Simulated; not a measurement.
## Run report: CrHO3F (charge +1), single-point calculation

System: CrHO3F, charge +1, multiplicity 2.
Method: UKS r2SCANh/def2-mTZVPP.

The geometry comes from this level: PBE0-D4/def2-TZVP.

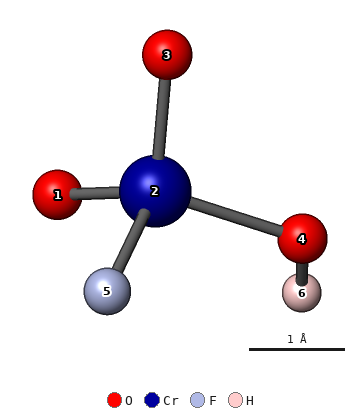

*The structure as given in the input (ball-and-stick view, seen at a tilt; atoms are numbered from 1 in the order of the input). Sticks mark near contacts.*

## Key numbers

```json
{"quantity": "outcome", "value": "converged"}
{"quantity": "total energy", "value": "−37283.9762 eV"}
{"quantity": "⟨S²⟩", "value": "0.867"}
{"quantity": "SCF solution under orbital rotations", "value": "stable"}
{"quantity": "hardware", "value": "4 threads of Intel Xeon @ 2.80GHz, 23 GiB of memory available, shared host"}
{"quantity": "wall time", "value": "7 s (CPU time 26 s)"}
{"quantity": "peak memory", "value": "0.52 GiB"}
```

⟨S²⟩ is 0.87 against 0.75 for a pure state: the solution is spin-contaminated.

## The input
```yaml
crystal:
  periodic: [false, false, false]
  atoms:
    - {symbol: O, position_ang: [-0.181290, -1.579925, -0.331215]}
    - {symbol: Cr, position_ang: [0.372744, -0.190252, 0.039112]}
    - {symbol: O, position_ang: [1.187872, -0.283864, 1.341441]}
    - {symbol: O, position_ang: [-0.936545, 0.912871, 0.293145]}
    - {symbol: F, position_ang: [1.362816, 0.380573, -1.233101]}
    - {symbol: H, position_ang: [-1.763396, 0.696496, -0.155681]}
basis:
  gaussian: {orbitals: def2-mTZVPP}
total_charge: 1
magnetization: {spin_polarized: true, initial_magnetization: 1}
hamiltonian: {xc: {name: r2SCANh}}
```

Run as:
```bash
dft run in.yaml --threads 4 --pin off --events-out ev --progress --plain --max-ram 10444MiB
```

## The program's output
```
Functional definition: r2SCANh
  name "r2SCANh"
  cite "Bursch, Neugebauer, Ehlert & Grimme, J. Chem. Phys. 156, 134105 (2022) doi:10.1063/5.0086040"
  cite "Furness, Kaplan, Ning, Perdew & Sun, J. Phys. Chem. Lett. 11, 8208 (2020) doi:10.1021/acs.jpclett.0c02405"
  cite "Furness, Kaplan, Ning, Perdew & Sun, J. Phys. Chem. Lett. 11, 9248 (2020) doi:10.1021/acs.jpclett.0c03077"
  parent r2scan
  parameter a = 0.1
  parameter k0 = 0.174
  parameter k1 = 0.065
  parameter a1 = 4.9479
  exchange = (1 - a)*r2scan_x(k0 = k0, k1 = k1, a1 = a1) + a*exact_x
  correlation = r2scan_c
1022 factors; their error is unknown
mean field evaluation 1: about -37268.2201 eV, gradient 7.7e1 eV
mean field evaluation 2: about -36787.9631 eV, gradient 4.0e2 eV
mean field evaluation 4: about -37232.7197 eV, gradient 1.1e2 eV
mean field evaluation 8: about -37283.9761 eV, gradient 1.2e-1 eV
mean field evaluation 16: about -37283.4443 eV, gradient 5.9e0 eV
mean field -37283.97615742 eV, -1370.1608517984 hartree, gradient 1.9e-5 eV, S^2 0.867345; 4 other end points of the search recorded, 0 dependent functions left out
reference -37283.97616287 eV, -1370.1608519986 hartree; 29, 28 occupied and 105, 106 virtual orbitals, 1022 factors
Total energy: -37283.97616287 eV, -1370.1608519986 hartree
```
